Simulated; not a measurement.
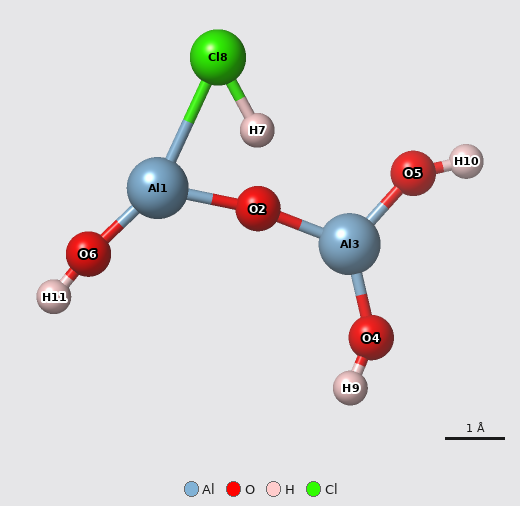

The structure as given in the input (ball-and-stick view, seen on its broad side; atoms are numbered from 1 in the order of the input). Sticks mark near contacts.

Geometry relaxation of Al2H4ClO4 (part 1 of 2)

System: Al2H4ClO4, multiplicity 2.
Method: UKS PBE0-D4/def2-SVP.

The input holds or restrains some coordinates. Figures and captions count atoms from 1; the log counts them from 0 in places.

The program's output
```
Functional definition: PBE0
  name "PBE0"
  cite "Adamo & Barone, J. Chem. Phys. 110, 6158 (1999) doi:10.1063/1.478522"
  cite "Perdew, Burke & Ernzerhof, Phys. Rev. Lett. 77, 3865 (1996) doi:10.1103/PhysRevLett.77.3865"
  parent pbe
  parameter a = 0.25
  parameter kappa = 0.804
  parameter beta = 0.06672455060314922
  exchange = (1 - a)*pbe_x(kappa = kappa, mu = beta*pi^2/3) + a*exact_x
  correlation = pbe_c(beta = beta)
1282 factors; integrals over basis functions are off by at most 3.5e-4 eV
mean field evaluation 1: about -33924.3328 eV, gradient 7.1e1 eV
mean field evaluation 2: about -33888.3899 eV, gradient 1.2e2 eV
mean field evaluation 4: about -33941.8141 eV, gradient 6.9e0 eV
mean field evaluation 8: about -33941.9878 eV, gradient 1.1e-1 eV
mean field evaluation 16: about -33941.9879 eV, gradient 5.2e-5 eV
mean field -33941.98790225 eV, -1247.3450487020 hartree, gradient 5.2e-5 eV, S^2 0.752876; 0 other end points of the search recorded, 0 dependent functions left out
the calculation of the forces begins
reference -33941.98794161 eV, -1247.3450501483 hartree; 40, 39 occupied and 90, 91 virtual orbitals, 1282 factors
relax step   1: F+E_penalty+E_count = -33942.21981105 eV  Δ(F+E_penalty+E_count) = +0.000e0 eV  max|allowed force component| = 7.643e-1 eV/Å  Δτ_max = 0.0000 Å  (30 SCF iters, accepted)
  distance Al 0 - Cl 7 held at 2.484384 Å   reaction = -4.6123e-1 eV/Å
  distance O 1 - H 6 held at 1.355238 Å   reaction = +1.6285e-1 eV/Å
  distance Al 0 - O 1 held at 1.768534 Å   reaction = -3.3508e-1 eV/Å
  distance H 6 - Cl 7 held at 1.434080 Å   reaction = -3.6399e-1 eV/Å
these checks for a lower state are left out or cut short: starts, cluster_reference, orbital_swaps, neighbouring_geometries, increment
1282 factors; integrals over basis functions are off by at most 3.6e-4 eV
mean field -33942.11028833 eV, -1247.3495463073 hartree, gradient 1.2e-5 eV, S^2 0.752720; 0 other end points of the search recorded, 0 dependent functions left out
[... from here on the field's lines of each further geometry are left out, up to the last ...]
relax step   2: F+E_penalty+E_count = -33942.34292640 eV  Δ(F+E_penalty+E_count) = -1.231e-1 eV  max|allowed force component| = 5.838e-1 eV/Å  Δτ_max = 0.1792 Å  (33 SCF iters, accepted)
relax step   3: F+E_penalty+E_count = -33942.43048245 eV  Δ(F+E_penalty+E_count) = -8.756e-2 eV  max|allowed force component| = 7.227e-1 eV/Å  Δτ_max = 0.1951 Å  (32 SCF iters, accepted)
relax step   4: F+E_penalty+E_count = -33942.52234202 eV  Δ(F+E_penalty+E_count) = -9.186e-2 eV  max|allowed force component| = 1.005e0 eV/Å  Δτ_max = 0.1948 Å  (32 SCF iters, accepted)
relax step   5: F+E_penalty+E_count = -33942.66380114 eV  Δ(F+E_penalty+E_count) = -1.415e-1 eV  max|allowed force component| = 1.060e0 eV/Å  Δτ_max = 0.1927 Å  (33 SCF iters, accepted)
relax step   6: F+E_penalty+E_count = -33942.83530807 eV  Δ(F+E_penalty+E_count) = -1.715e-1 eV  max|allowed force component| = 5.882e-1 eV/Å  Δτ_max = 0.1982 Å  (31 SCF iters, accepted)
relax step   7: F+E_penalty+E_count = -33942.93742017 eV  Δ(F+E_penalty+E_count) = -1.021e-1 eV  max|allowed force component| = 3.398e-1 eV/Å  Δτ_max = 0.1983 Å  (31 SCF iters, accepted)
relax step   8: F+E_penalty+E_count = -33942.95522685 eV  Δ(F+E_penalty+E_count) = -1.781e-2 eV  max|allowed force component| = 5.893e-1 eV/Å  Δτ_max = 0.1920 Å  (31 SCF iters, accepted)
relax step   9: F+E_penalty+E_count = -33942.98263684 eV  Δ(F+E_penalty+E_count) = -2.741e-2 eV  max|allowed force component| = 6.026e-1 eV/Å  Δτ_max = 0.2000 Å  (33 SCF iters, accepted)
relax step  10: F+E_penalty+E_count = -33943.06781425 eV  Δ(F+E_penalty+E_count) = -8.518e-2 eV  max|allowed force component| = 6.447e-1 eV/Å  Δτ_max = 0.2000 Å  (33 SCF iters, accepted)
relax step  11: F+E_penalty+E_count = -33943.11219702 eV  Δ(F+E_penalty+E_count) = -4.438e-2 eV  max|allowed force component| = 3.451e-1 eV/Å  Δτ_max = 0.2000 Å  (32 SCF iters, accepted)
relax step  12: F+E_penalty+E_count = -33943.13471046 eV  Δ(F+E_penalty+E_count) = -2.251e-2 eV  max|allowed force component| = 1.195e0 eV/Å  Δτ_max = 0.1324 Å  (31 SCF iters, accepted)
relax step  13: F+E_penalty+E_count = -33943.16824876 eV  Δ(F+E_penalty+E_count) = -3.354e-2 eV  max|allowed force component| = 1.747e-1 eV/Å  Δτ_max = 0.1045 Å  (31 SCF iters, accepted)
relax step  14: F+E_penalty+E_count = -33943.17580517 eV  Δ(F+E_penalty+E_count) = -7.556e-3 eV  max|allowed force component| = 1.507e-1 eV/Å  Δτ_max = 0.0623 Å  (30 SCF iters, accepted)
relax step  15: F+E_penalty+E_count = -33943.18113536 eV  Δ(F+E_penalty+E_count) = -5.330e-3 eV  max|allowed force component| = 9.339e-2 eV/Å  Δτ_max = 0.0680 Å  (31 SCF iters, accepted)
relax step  16: F+E_penalty+E_count = -33943.18660208 eV  Δ(F+E_penalty+E_count) = -5.467e-3 eV  max|allowed force component| = 1.736e-1 eV/Å  Δτ_max = 0.0982 Å  (32 SCF iters, accepted)
relax step  17: F+E_penalty+E_count = -33943.20141534 eV  Δ(F+E_penalty+E_count) = -1.481e-2 eV  max|allowed force component| = 3.853e-1 eV/Å  Δτ_max = 0.1967 Å  (30 SCF iters, accepted)
relax step  18: F+E_penalty+E_count = -33943.22277161 eV  Δ(F+E_penalty+E_count) = -2.136e-2 eV  max|allowed force component| = 5.035e-1 eV/Å  Δτ_max = 0.1968 Å  (30 SCF iters, accepted)
relax step  19: F+E_penalty+E_count = -33943.24645387 eV  Δ(F+E_penalty+E_count) = -2.368e-2 eV  max|allowed force component| = 5.085e-1 eV/Å  Δτ_max = 0.1944 Å  (30 SCF iters, accepted)
relax step  20: F+E_penalty+E_count = -33943.25133297 eV  Δ(F+E_penalty+E_count) = -4.879e-3 eV  max|allowed force component| = 4.737e-1 eV/Å  Δτ_max = 0.1923 Å  (31 SCF iters, accepted)
relax step  21: F+E_penalty+E_count = -33943.27014969 eV  Δ(F+E_penalty+E_count) = -1.882e-2 eV  max|allowed force component| = 2.216e-1 eV/Å  Δτ_max = 0.0999 Å  (29 SCF iters, accepted)
relax step  22: F+E_penalty+E_count = -33943.27821777 eV  Δ(F+E_penalty+E_count) = -8.068e-3 eV  max|allowed force component| = 1.394e-1 eV/Å  Δτ_max = 0.1218 Å  (29 SCF iters, accepted)
relax step  23: F+E_penalty+E_count = -33943.28094730 eV  Δ(F+E_penalty+E_count) = -2.730e-3 eV  max|allowed force component| = 1.690e-1 eV/Å  Δτ_max = 0.1237 Å  (29 SCF iters, accepted)
relax step  24: F+E_penalty+E_count = -33943.28335312 eV  Δ(F+E_penalty+E_count) = -2.406e-3 eV  max|allowed force component| = 1.047e-1 eV/Å  Δτ_max = 0.0201 Å  (30 SCF iters, accepted)
the calculation of the forces begins
reference -33943.03458525 eV, -1247.3835135926 hartree; 40, 39 occupied and 90, 91 virtual orbitals, 1282 factors
relax step  25: F+E_penalty+E_count = -33943.28458881 eV  Δ(F+E_penalty+E_count) = -1.236e-3 eV  max|allowed force component| = 3.867e-2 eV/Å  Δτ_max = 0.0552 Å  (29 SCF iters, accepted)
  distance Al 0 - Cl 7 held at 2.484384 Å   reaction = -1.0639e-2 eV/Å
  distance O 1 - H 6 held at 1.355238 Å   reaction = +2.6094e-1 eV/Å
  distance Al 0 - O 1 held at 1.768534 Å   reaction = -6.3615e-1 eV/Å
  distance H 6 - Cl 7 held at 1.434080 Å   reaction = -7.5896e-1 eV/Å
1282 factors; integrals over basis functions are off by at most 4.4e-4 eV
mean field evaluation 192: about -33943.0340 eV, gradient 2.7e-1 eV
```

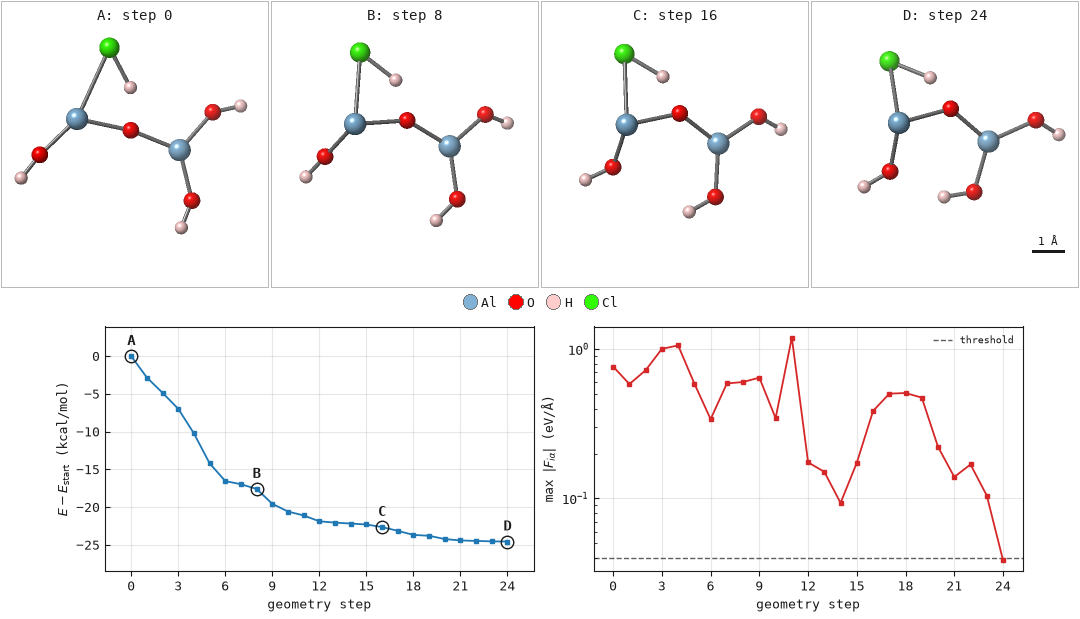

Frames of the restrained relaxation (ball-and-stick view, seen at a tilt) above the curves, on which the letters mark them (the first geometry is step 0 here and step 1 in the log).

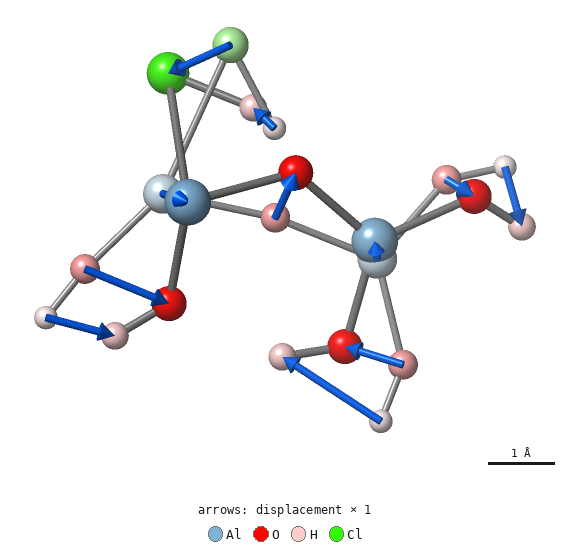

Start (faint) and end (solid) with the displacements as blue arrows, at true length (ball-and-stick view, seen at a tilt). The two geometries are laid on each other by the best rigid fit. H9 moves most after the best rigid fit: 1.81 Å. By element the largest moves are H 1.81 Å, O 1.40 Å, Cl 1.22 Å, Al 0.82 Å. Among the contacts that change: Al1–O6 1.651 → 1.739 Å, Al3–O4 1.654 → 1.691 Å, Al3–O5 1.655 → 1.687 Å, O2–Al3 1.704 → 1.735 Å. Among the angles that change: Al1–O6–H11 172.7° → 122.9°, O6–Al1–Cl8 158.4° → 114.3°, Al1–O2–Al3 170.0° → 127.1°. Over 24 geometry steps the energy falls by 24.6 kcal/mol. Largest force component: 0.76 eV/Å at the start, 0.039 eV/Å at the end. (Atoms are counted from 1 in the order of the input.)

```
mean field -33943.03455045 eV, -1247.3835123137 hartree, gradient 2.5e-5 eV, S^2 0.751057; 1 other end points of the search recorded, 0 dependent functions left out
the calculation of the forces begins
reference -33943.03458525 eV, -1247.3835135926 hartree; 40, 39 occupied and 90, 91 virtual orbitals, 1282 factors
Total energy: -33943.28462361 eV, -1247.3927023330 hartree
Atom 0 at     0.847623     0.020146     1.763799 Å, force     0.219779    -0.345977     0.461296 eV/Å
Atom 1 at     0.196286     0.992161     0.437655 Å, force    -0.427671     0.410959    -0.325033 eV/Å
Atom 2 at    -0.058085     0.487880    -1.203012 Å, force     0.008025     0.002586    -0.038667 eV/Å
Atom 3 at     0.305455    -1.121527    -1.572876 Å, force     0.009102    -0.027186     0.025653 eV/Å
Atom 4 at    -0.655224     1.636987    -2.284852 Å, force    -0.009417     0.012257    -0.005038 eV/Å
Atom 5 at     0.762610    -1.618706     1.188058 Å, force    -0.007922    -0.021739     0.010803 eV/Å
Atom 6 at    -0.801020     1.237909     1.321770 Å, force     0.489751     0.108319    -0.833100 eV/Å
Atom 7 at    -1.303533     0.915606     2.625682 Å, force    -0.291869    -0.165921     0.706159 eV/Å
Atom 8 at     0.523572    -1.646189    -0.782631 Å, force    -0.010012     0.022162    -0.005695 eV/Å
Atom 9 at    -0.872644     1.466619    -3.202169 Å, force     0.005574     0.000051     0.006158 eV/Å
Atom 10 at     1.054961    -2.370987     1.708675 Å, force     0.014658     0.004489    -0.002536 eV/Å
Dipole moment:     0.154506    -0.189398    -0.006001 e Å
```

Trajectory as extended XYZ (Å, eV, eV/Å), 25 frames, from step=1 to step=25
```
11
Properties=species:S:1:pos:R:3:forces:R:3 step=1 energy=-33942.21981
Al    0.0125   -0.3621    2.0183    0.1086  -0.2378   0.8551
O    -0.0298    0.1054    0.3132   -0.1311   0.2224   0.2214
Al   -0.0012    0.2706   -1.3824    0.0008  -0.0784   0.1503
O     0.8231   -0.7458   -2.3943    0.0695  -0.0377  -0.5285
O    -0.8977    1.5713   -1.8762   -0.2335   0.3176   0.1238
O     0.6378   -1.7819    2.5839    0.3598  -0.7643  -0.0486
H    -0.6389    1.1545    0.9174    0.0446   0.0844  -0.6542
Cl   -1.1083    1.8543    2.0778   -0.4630   0.8572   0.0957
H     1.3874   -1.5053   -2.4255    0.1750  -0.2471   0.1121
H    -1.2019    2.0647   -2.6244   -0.0116   0.0640  -0.3279
H     1.0170   -2.6258    2.7923    0.0809  -0.1802   0.0006
11
Properties=species:S:1:pos:R:3:forces:R:3 step=2 energy=-33942.34293
Al    0.0364   -0.3195    2.0675    0.4555  -0.5672   0.9331
O    -0.0674    0.1457    0.3644   -0.1706   0.3227  -0.3464
Al   -0.0216    0.2668   -1.3441    0.0680  -0.1244   0.1543
O     0.8298   -0.7737   -2.3224    0.0924  -0.0971  -0.3982
O    -0.9048    1.5615   -1.9006   -0.2084   0.2747   0.0230
O     0.6617   -1.8083    2.4981    0.2075  -0.5838  -0.1539
H    -0.6704    1.2311    0.9077    0.1332  -0.2379  -0.3822
Cl   -1.1170    1.8805    2.1057   -0.5689   0.9538   0.1895
H     1.4009   -1.5348   -2.3167    0.0041  -0.0229   0.1444
H    -1.1832    2.0290   -2.6817    0.0931  -0.1100  -0.0883
H     1.0357   -2.6785    2.6220   -0.1059   0.1921  -0.0752
11
Properties=species:S:1:pos:R:3:forces:R:3 step=3 energy=-33942.43048
Al    0.1371   -0.2275    2.1251    1.0382  -1.2785   0.8702
O    -0.0840    0.1850    0.4196   -0.2500   0.4542  -0.9163
Al   -0.0393    0.2514   -1.3047    0.1542  -0.1157   0.2247
O     0.8404   -0.7963   -2.2666    0.0487  -0.0857  -0.2307
O    -0.9195    1.5371   -1.9124   -0.1675   0.1878  -0.0372
O     0.6709   -1.8236    2.4064   -0.0583  -0.1852  -0.1876
H    -0.7013    1.2856    0.9139    0.2005  -0.4841  -0.2953
Cl   -1.1467    1.8995    2.1310   -0.6868   0.8982   0.3557
H     1.4259   -1.5503   -2.2273   -0.1196   0.1276   0.1588
H    -1.1725    1.9727   -2.7257    0.1637  -0.2413   0.1218
H     0.9890   -2.7338    2.4409   -0.3231   0.7227  -0.0641
11
Properties=species:S:1:pos:R:3:forces:R:3 step=4 energy=-33942.52234
Al    0.3031   -0.1265    2.1389    1.1731  -1.8003   0.6641
O    -0.0459    0.2253    0.4412   -0.3337   0.6057  -1.0880
Al   -0.0379    0.2445   -1.2884    0.2091  -0.0606   0.3071
O     0.8467   -0.8058   -2.2476    0.0167  -0.0732  -0.1905
O    -0.9362    1.5122   -1.9151   -0.1577   0.1440  -0.0162
O     0.6518   -1.8101    2.3496   -0.1866   0.2295  -0.1085
H    -0.7200    1.2904    0.9392    0.2672  -0.6052  -0.4060
Cl   -1.1943    1.8556    2.1689   -0.6957   0.6710   0.5482
H     1.4453   -1.5480   -2.1825   -0.1218   0.1227   0.1540
H    -1.1824    1.9163   -2.7469    0.1551  -0.2387   0.1284
H     0.8697   -2.7542    2.3427   -0.3256   1.0050   0.0073
11
Properties=species:S:1:pos:R:3:forces:R:3 step=5 energy=-33942.66380
Al    0.4793   -0.0554    2.1065    0.8784  -1.9394   0.5752
O     0.0255    0.2850    0.4314   -0.3907   0.6421  -1.0099
Al   -0.0079    0.2668   -1.2936    0.1470  -0.0366   0.2876
O     0.8513   -0.8067   -2.2497    0.0239  -0.0557  -0.2080
O    -0.9535    1.4966   -1.9270   -0.1434   0.1442   0.0016
O     0.6109   -1.7761    2.3265   -0.1435   0.4674  -0.0574
H    -0.7451    1.2567    0.9780    0.3770  -0.5868  -0.5267
Cl   -1.2201    1.7521    2.2371   -0.6082   0.4273   0.6856
H     1.4561   -1.5401   -2.1586   -0.0778   0.0764   0.1413
H    -1.2152    1.8599   -2.7717    0.1342  -0.1984   0.0767
H     0.7188   -2.7388    2.3213   -0.1971   1.0595   0.0339
11
Properties=species:S:1:pos:R:3:forces:R:3 step=6 energy=-33942.83531
Al    0.5629   -0.0519    2.0695    0.7469  -1.0739   0.6461
O     0.1393    0.4121    0.4163   -0.4006   0.5082  -0.8360
Al    0.0407    0.3295   -1.3016    0.0119  -0.0943   0.1543
O     0.7993   -0.8334   -2.2475    0.0470   0.0055  -0.1260
O    -0.9464    1.5139   -1.9649   -0.1095   0.1736  -0.0683
O     0.5818   -1.7409    2.3011   -0.1387   0.1894  -0.0704
H    -0.7213    1.2487    1.0455    0.3804  -0.3867  -0.6480
Cl   -1.2891    1.5852    2.3186   -0.5178   0.2082   0.6434
H     1.4114   -1.5548   -2.1131   -0.0628   0.0749   0.1191
H    -1.2247    1.7892   -2.8393    0.1502  -0.1931   0.1566
H     0.6463   -2.6977    2.3156   -0.1069   0.5882   0.0291
11
Properties=species:S:1:pos:R:3:forces:R:3 step=7 energy=-33942.93742
Al    0.7063   -0.0253    2.0130    0.3927  -0.7187   0.6828
O     0.2210    0.5061    0.3975   -0.4631   0.3202  -0.9102
Al    0.0151    0.3337   -1.3073    0.2571   0.1052   0.1882
O     0.7721   -0.8371   -2.2509    0.0478  -0.0898  -0.0492
O    -0.9590    1.5235   -1.9837   -0.1740   0.1289  -0.1334
O     0.5357   -1.6863    2.2846   -0.0530   0.1116  -0.1007
H    -0.7100    1.2124    1.0838    0.3978  -0.2939  -0.6415
Cl   -1.2980    1.3964    2.3787   -0.3847   0.1576   0.6705
H     1.4103   -1.5282   -2.0714   -0.1194   0.1101   0.0734
H    -1.2138    1.7432   -2.8819    0.1102  -0.1710   0.1830
H     0.5202   -2.6386    2.3376   -0.0114   0.3398   0.0372
11
Properties=species:S:1:pos:R:3:forces:R:3 step=8 energy=-33942.95523
Al    0.8113   -0.0315    1.9574    0.2259  -0.6500   0.8219
O     0.3281    0.6266    0.3886   -0.4524   0.1515  -0.9974
Al    0.0991    0.4190   -1.3152   -0.2111   0.0512   0.1809
O     0.7904   -0.8151   -2.2376    0.1781  -0.0218   0.0513
O    -1.0109    1.4975   -1.9961   -0.0684   0.0544  -0.4418
O     0.4383   -1.6554    2.2330    0.0423   0.0947  -0.1898
H    -0.6764    1.1549    1.1293    0.3729   0.0089  -0.6291
Cl   -1.2350    1.2911    2.4430   -0.2711   0.0836   0.5644
H     1.4389   -1.4843   -2.0079   -0.1378   0.1387   0.0139
H    -1.3175    1.5954   -2.9091    0.2701  -0.1628   0.5893
H     0.3339   -2.5983    2.3148    0.0515   0.2517   0.0363
```

Run time: the PBE0-D4/def2-SVP run behind this (11 atoms in its input) needed 86 s (wall time) on 4 threads of AMD EPYC 7R13. Launch command: `dft run in.yaml --threads 4 --pin off --events-out ev --progress --plain --max-ram 66560MiB --backend cpu`. The host was shared, and the program was a development build.
